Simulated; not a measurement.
Below: the site moment of GdCuC2, space group Amm2.

Method: PBEsol with U = 6 eV on Gd f; plane-wave spin-polarised DFT, collinear, default PAW files, self-consistent single point. Run with cutoff 420 eV, 5×10×10 k-mesh, Fermi-Dirac occupations, smearing width 0.05 eV, initial order antiferro q=(1/2,1/2,1/2) +-, supercell matrix ([2, 0, 0], [1, 1, 0], [1, 0, 1]), start orbitals atoms, starting moments 7 -7 0 0 0 0 0 0 μB. The program's warnings: filled band counts differ across k points. Functional: PBEsol with U = 6 eV on Gd f. The state is antiferromagnetic and need not be the lowest. The 4f shell is half filled, so it carries no orbital moment to first order.

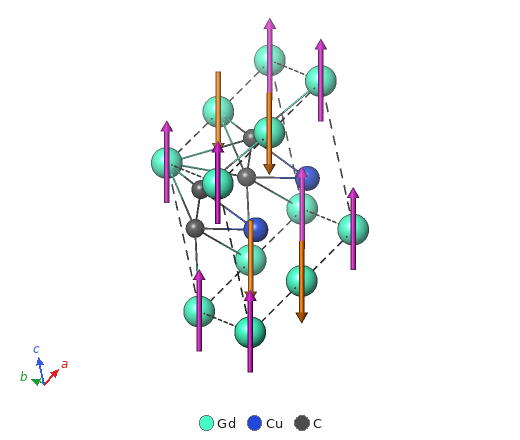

Site moment as arrows, the longest 7.00 μB. Up and down stand for the sign. Arrows give size and sign along the axis of quantisation, drawn up and down the page. The two directions have two colours. Bonds to atoms that aren't drawn are left out. Some periodic images of atoms are drawn too.

What does this show?

Of the site moment by atom, the largest in size is 7.00 μB, on Gd1. By Hund's rule a half-filled 4f shell holds seven parallel spins, so Gd carries about 7 μB. Opposed moments of equal size cancel, so the cell has no net moment. Symmetry leaves 3 kinds of site among the 8 atoms, and equivalent atoms carry values of equal size.

Site moment by atom:

| atom | site moment (μB) |
| --- | --- |
| Gd1 | 7.00 |
| Gd2 | -7.00 |
| Cu3 | 0.00 |
| Cu4 | 0.00 |
| C5 | 0.00 |
| C6 | 0.00 |
| C7 | 0.00 |
| C8 | 0.00 |

The run (SCF, PBEsol+U, spin-polarised, GdCuC2, 8 atoms, k-mesh 5×10×10, cutoff 420 eV) took 56 s on 2 threads of Arm Neoverse V2, shared host.

[Hosts, paths, dates, database ids (printed as entryN), source tags and the programs' standing remarks are cut or masked in the printed files.]

[Where a cell is said to come from a database of computed structures, the database is the Materials Project.]
